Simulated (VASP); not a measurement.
# Single-point calculation of ZnO (part 1 of 2)

The run: single-point calculation of ZnO (P6₃/mmc, 4 atoms in the cell). Method and program: Kohn-Sham DFT of a periodic cell, PBE, spin-orbit coupling, VASP PAW PBE potentials, recommended, no spin polarisation (VASP 6.6.1).

The structure derives from a Materials Project entry. It belongs to a series of runs on one base structure; here: grid = ENCUT=350 k=7x7x3 EDIFF=0.0001 PREC=Accurate LASPH=True LREAL=False SIGMA=0.02.

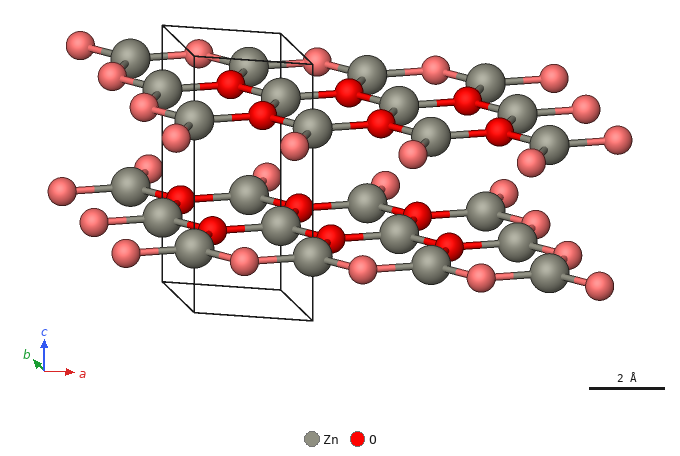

**Figure 1.** The input geometry (ball-and-stick view of the cell of the calculation, repeated 3 × 2 × 1, seen slightly off an axis; neighbours outside the cell are drawn fainter). Near neighbours in the crystal (not all of them lie inside the picture): Zn has 3 O at 1.90 Å; O has 3 Zn at 1.90 Å.

### INCAR
```
SYSTEM = ZnO
  PREC = Accurate
  ENCUT = 350
  EDIFF = 1E-4
  ISMEAR = 0
  SIGMA = 0.02
  LREAL = .False.
  LASPH = .True.
  NELM = 100
  ALGO = Normal
  ISIF = 2
  LWAVE = .False.
  LCHARG = .False.
  MAGMOM = 0 0 0 0 0 0 0 0 0 0 0 0
  LORBIT = 11
  LSORBIT = .True.
  GGA_COMPAT = .False.
  GGA = PE
  NBANDS = 52
```

### KPOINTS
```
Automatic mesh
0
Gamma
  7 7 3
  0 0 0
```

### POSCAR
```
ZnO
1.0
    3.2879671587      0.0000000000      0.0000000000
   -1.6439835793      2.8474630862      0.0000000000
    0.0000000000      0.0000000000      7.1304413500
Zn O
2 2
Direct
    0.0000000000      0.0000000000      0.2500000000
    0.0000000000      0.0000000000      0.7500000000
    0.6666666667      0.3333333333      0.7500000000
    0.3333333333      0.6666666667      0.2500000000
```

Launch command:
```bash
cat potpaw_PBE.64/Zn/POTCAR potpaw_PBE.64/O/POTCAR > POTCAR
mpirun -np 1 vasp_ncl > vasp.out
```

### OSZICAR
```
N       E                     dE             d eps       ncg     rms          rms(c)
DAV:   1     0.311530457167E+03    0.31153E+03   -0.13286E+04  1664   0.139E+03
DAV:   2     0.295588497715E+02   -0.28197E+03   -0.25924E+03  1744   0.368E+02
DAV:   3    -0.189985003105E+02   -0.48557E+02   -0.47554E+02  1880   0.154E+02
DAV:   4    -0.208682217144E+02   -0.18697E+01   -0.18620E+01  1860   0.332E+01
DAV:   5    -0.208803031385E+02   -0.12081E-01   -0.12079E-01  1860   0.274E+00    0.156E+01
DAV:   6    -0.168647935523E+02    0.40155E+01   -0.78688E+00  2608   0.691E+01    0.893E+00
DAV:   7    -0.171113279792E+02   -0.24653E+00   -0.35949E+00  1744   0.157E+01    0.553E+00
DAV:   8    -0.171435242804E+02   -0.32196E-01   -0.95806E-01  2232   0.904E+00    0.220E+00
DAV:   9    -0.170389062827E+02    0.10462E+00   -0.26669E-01  2252   0.899E+00    0.366E-01
DAV:  10    -0.170447182536E+02   -0.58120E-02   -0.63805E-02  1760   0.193E+00    0.135E-01
DAV:  11    -0.170454089079E+02   -0.69065E-03   -0.86554E-04  1804   0.310E-01    0.112E-01
DAV:  12    -0.170456107955E+02   -0.20189E-03   -0.31837E-04  1592   0.200E-01    0.214E-02
DAV:  13    -0.170456292179E+02   -0.18422E-04   -0.44574E-05  1168   0.615E-02
   1 F= -.17045629E+02 E0= -.17045629E+02  d E =-.337521E-36  mag=     0.0000     0.0000     0.0000
```

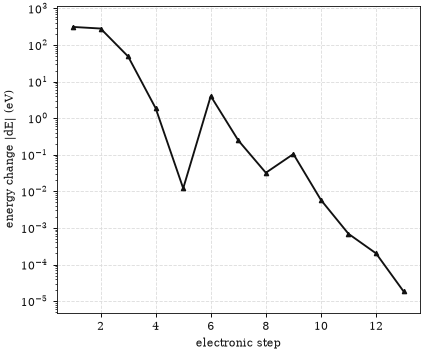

**Figure 2.** Convergence of the self-consistent field: energy change |dE| against the electronic step. It takes 13 electronic steps. The density is held fixed in the first few steps, and dE rises again when its update begins.

### Parts of OUTCAR
```
SYSTEM = ZnO
   PREC = Accurate
   ENCUT = 350
   EDIFF = 1E-4
   ISMEAR = 0
   LREAL = .False.
   LASPH = .True.
   NELM = 100
   ISIF = 2
   LORBIT = 11
   LSORBIT = .True.
   GGA = PE

 Found     16 irreducible k-points:

 Following reciprocal coordinates:
            Coordinates               Weight
  0.000000  0.000000  0.000000      1.000000
  0.142857 -0.000000  0.000000      6.000000
  0.285714 -0.000000  0.000000      6.000000
  0.428571 -0.000000  0.000000      6.000000
  0.142857  0.142857  0.000000      6.000000
  0.285714  0.142857  0.000000     12.000000
   k-points           NKPTS =     16   k-points in BZ     NKDIM =     16   number of bands    NBANDS=     52
   number of dos      NEDOS =    301   number of ions     NIONS =      4
   total plane-waves  NPLWV =  19200
   dimension x,y,z NGX =    20 NGY =   20 NGZ =   48
   dimension x,y,z NGXF=    40 NGYF=   40 NGZF=   96
   ions per type =               2   2
   NGX,Y,Z   is equivalent  to a cutoff of  10.11, 10.11, 11.19 a.u.
   NGXF,Y,Z  is equivalent  to a cutoff of  20.22, 20.22, 22.38 a.u.
 SYSTEM =  ZnO
   PREC   = accura    normal or accurate (medium, high low for compatibility)
   ISTART =      0    job   : 0-new  1-cont  2-samecut
   ICHARG =      2    charge: 1-file 2-atom 10-const
   ISPIN  =      1    spin polarized calculation?
   LNONCOLLINEAR =      T non collinear calculations
   LSORBIT =      T    spin-orbit coupling
   LASPH  =      T    aspherical Exc in radial PAW
   ENCUT  =  350.0 eV  25.72 Ry    5.07 a.u.   5.02  5.02 10.88*2*pi/ulx,y,z
   NELM   =    100;   NELMIN=  2; NELMDL= -5     # of ELM steps
   EDIFF  = 0.1E-03   stopping-criterion for ELM
   LREAL  =      F    real-space projection
   EDIFFG = 0.1E-02   stopping-criterion for IOM
   NSW    =      0    number of steps for IOM
   IBRION =     -1    ionic relax: 0-MD 1-quasi-New 2-CG
   NFREE  =      0    steps in history (QN), initial steepest desc. (CG)
   ISIF   =      2    stress and relaxation
   ISYM   =      2    0-nonsym 1-usesym 2-fastsym
   POTIM  = 0.5000    time-step for ionic-motion
   TEBEG  =    0.0;   TEEND  =   0.0 temperature during run
   PSTRESS=    0.0 pullay stress
   NELECT =      36.0000    total number of electrons
   NUPDOWN=      -1.0000    fix difference up-down
   EMIN   =  10.00;   EMAX   =-10.00  energy-range for DOS
   EFERMI =   0.00;   METHOD = LEGACY
   ISMEAR =     0;   SIGMA  =   0.02  broadening in eV -4-tet -1-fermi 0-gaus
   EFERMI_NEDOS =   21; number of points for ismear=-14 and -15
   IALGO  =     38    algorithm
   IMIX   =      4    mixing-type and parameters
     AMIX     =   0.40;   BMIX     =  1.00
     AMIX_MAG =   1.60;   BMIX_MAG =  1.00
  volume/ion in A,a.u.               =      16.69       112.63
  Fermi-wavevector in a.u.,A,eV,Ry     =   1.332524  2.518105 24.158775  1.775620
  Thomas-Fermi vector in A             =   2.461452
   LORBIT       =     11    0 simple, 1 ext, 2 COOP (PROOUT), +10 PAW based schemes
   GGA     = PE    functional components
   LHFCALC =     F    Hartree Fock is set to
   AEXX    =    0.0000 exact exchange contribution
   IVDW    =     0    specifies the selected vdW correction
   LEPSILON=     F    determine dielectric tensor
   LRPA    =     F    only Hartree local field effects (RPA)
 Gauss-broadening in eV      SIGMA  =   0.02
  energy-cutoff  :      350.00
  volume of cell :       66.76
 maximum number of plane-waves:      2010
 NGX is ok and might be reduce to    20
   NGX =  9   NGY =  9   NGZ = 21

 number of electron      36.0000000 magnetization       0.0000000      0.0000000      0.0000000

 number of electron      35.9999997 magnetization       0.0000000      0.0000000     -0.0000000

 number of electron      35.9999997 magnetization      -0.0000000     -0.0000000     -0.0000000

 Free energy of the ion-electron system (eV)
  ---------------------------------------------------
  ext. energy  EPLUGINS =         0.00000000
  ---------------------------------------------------
  free energy    TOTEN  =       -17.04562922 eV

  energy without entropy =      -17.04562922  energy(sigma->0) =      -17.04562922

 E-fermi :  -0.5405     XC(G=0):  -8.9258     alpha+bet : -5.6351

 val. band max:       -0.7139826499   @ k =   0.0000   0.0000   0.3333
 cond. band min:       0.0488974576   @ k =   0.0000   0.0000   0.0000
 fundamental gap:      0.7628801075
 Fermi energy:        -0.5405450875

 k-point     1 :       0.0000    0.0000    0.0000
  band No.  band energies     occupation
      1     -18.2621      1.00000
      2     -18.2621      1.00000
      3     -18.1871      1.00000
      4     -18.1871      1.00000
      5      -6.9641      1.00000
      6      -6.9641      1.00000
      7      -6.9486      1.00000
      8      -6.9486      1.00000
      9      -6.7790      1.00000
     10      -6.7790      1.00000
     11      -6.7623      1.00000
     12      -6.7623      1.00000
     13      -5.8275      1.00000
     14      -5.8275      1.00000
     15      -5.6983      1.00000
     16      -5.6983      1.00000
     17      -5.4501      1.00000
     18      -5.4501      1.00000
     19      -5.4416      1.00000
     20      -5.4416      1.00000
     21      -5.4048      1.00000
     22      -5.4048      1.00000
     23      -5.3006      1.00000
     24      -5.3006      1.00000
     25      -3.9453      1.00000
     26      -3.9453      1.00000
     27      -2.4980      1.00000
     28      -2.4980      1.00000
     29      -0.7994      1.00000
     30      -0.7994      1.00000
     31      -0.7993      1.00000
     32      -0.7993      1.00000
     33      -0.7224      1.00000
     34      -0.7224      1.00000
     35      -0.7208      1.00000
     36      -0.7208      1.00000
     37       0.0489      0.00000
     38       0.0489      0.00000
     39       2.5773      0.00000
     40       2.5773      0.00000
     41       4.4092      0.00000
     42       4.4092      0.00000
     43      10.2030      0.00000
     44      10.2030      0.00000
     45      10.3236      0.00000
     46      10.3236      0.00000
     47      12.0017      0.00000
     48      12.0017      0.00000

 k-point     2 :       0.1429   -0.0000    0.0000
  band No.  band energies     occupation
      1     -18.1752      1.00000
      2     -18.1752      1.00000
      3     -18.1042      1.00000
      4     -18.1042      1.00000
      5      -6.9419      1.00000
      6      -6.9419      1.00000
      7      -6.9327      1.00000
      8      -6.9327      1.00000
      9      -6.7005      1.00000
     10      -6.7005      1.00000
     11      -6.6870      1.00000
     12      -6.6870      1.00000
     13      -5.8240      1.00000
     14      -5.8240      1.00000
     15      -5.7793      1.00000
     16      -5.7793      1.00000
     17      -5.5228      1.00000
     18      -5.5228      1.00000
     19      -5.5083      1.00000
     20      -5.5083      1.00000
     21      -5.4303      1.00000
     22      -5.4303      1.00000
     23      -5.2988      1.00000
     24      -5.2988      1.00000
     25      -3.5344      1.00000
     26      -3.5344      1.00000
     27      -2.2963      1.00000
     28      -2.2963      1.00000
     29      -1.8640      1.00000
     30      -1.8640      1.00000
     31      -1.5806      1.00000
     32      -1.5806      1.00000
     33      -1.1061      1.00000
     34      -1.1061      1.00000
     35      -1.0680      1.00000
     36      -1.0680      1.00000
     37       1.1566      0.00000
     38       1.1566      0.00000
     39       3.4999      0.00000
     40       3.4999      0.00000
     41       4.3678      0.00000
     42       4.3678      0.00000
     43       9.9737      0.00000
     44       9.9737      0.00000
     45      10.4172      0.00000
     46      10.4172      0.00000
     47      10.7462      0.00000
     48      10.7462      0.00000

 k-point     3 :       0.2857   -0.0000    0.0000
  band No.  band energies     occupation
      1     -17.9670      1.00000
      2     -17.9670      1.00000
      3     -17.9174      1.00000
      4     -17.9174      1.00000
      5      -6.8958      1.00000
      6      -6.8958      1.00000
      7      -6.8916      1.00000
      8      -6.8916      1.00000
      9      -6.3873      1.00000
     10      -6.3873      1.00000
     11      -6.3737      1.00000
     12      -6.3737      1.00000
     13      -5.9757      1.00000
     14      -5.9757      1.00000
     15      -5.8686      1.00000
     16      -5.8686      1.00000
     17      -5.5922      1.00000
     18      -5.5922      1.00000
     19      -5.5586      1.00000
     20      -5.5586      1.00000
     21      -5.4356      1.00000
     22      -5.4356      1.00000
     23      -5.2737      1.00000
     24      -5.2737      1.00000
     25      -3.2935      1.00000
     26      -3.2935      1.00000
     27      -2.9915      1.00000
     28      -2.9915      1.00000
     29      -2.6892      1.00000
     30      -2.6892      1.00000
     31      -1.8775      1.00000
     32      -1.8775      1.00000
     33      -1.8670      1.00000
     34      -1.8670      1.00000
     35      -1.8080      1.00000
     36      -1.8080      1.00000
     37       2.6855      0.00000
     38       2.6855      0.00000
     39       4.2497      0.00000
     40       4.2497      0.00000
     41       5.1276      0.00000
     42       5.1276      0.00000
     43       8.4360      0.00000
     44       8.4360      0.00000
     45       9.3299      0.00000
     46       9.3299      0.00000
     47       9.7615      0.00000
     48       9.7615      0.00000

 k-point     4 :       0.4286   -0.0000    0.0000
  band No.  band energies     occupation
      1     -17.7906      1.00000
      2     -17.7906      1.00000
      3     -17.7669      1.00000
      4     -17.7669      1.00000
      5      -6.7204      1.00000
      6      -6.7204      1.00000
      7      -6.7129      1.00000
      8      -6.7129      1.00000
      9      -6.1381      1.00000
     10      -6.1381      1.00000
     11      -6.0671      1.00000
     12      -6.0671      1.00000
     13      -6.0075      1.00000
     14      -6.0075      1.00000
     15      -5.9212      1.00000
     16      -5.9212      1.00000
     17      -5.5574      1.00000
     18      -5.5574      1.00000
     19      -5.5255      1.00000
     20      -5.5255      1.00000
     21      -5.4062      1.00000
     22      -5.4062      1.00000
     23      -5.2555      1.00000
     24      -5.2555      1.00000
     25      -4.4768      1.00000
     26      -4.4768      1.00000
     27      -4.0950      1.00000
     28      -4.0950      1.00000
     29      -2.5406      1.00000
     30      -2.5406      1.00000
     31      -2.4570      1.00000
     32      -2.4570      1.00000
     33      -1.9030      1.00000
     34      -1.9030      1.00000
     35      -1.6207      1.00000
     36      -1.6207      1.00000
     37       4.1476      0.00000
     38       4.1476      0.00000
     39       4.2448      0.00000
     40       4.2448      0.00000
     41       5.7636      0.00000
     42       5.7636      0.00000
     43       7.6788      0.00000
     44       7.6788      0.00000
     45       8.3428      0.00000
     46       8.3428      0.00000
     47       8.5745      0.00000
     48       8.5745      0.00000
```

The PBE single point with spin-orbit coupling behind this (4 atoms in its input) took 2.3 min of wall time on one MPI rank of AMD EPYC 7571. The host was shared with other jobs.
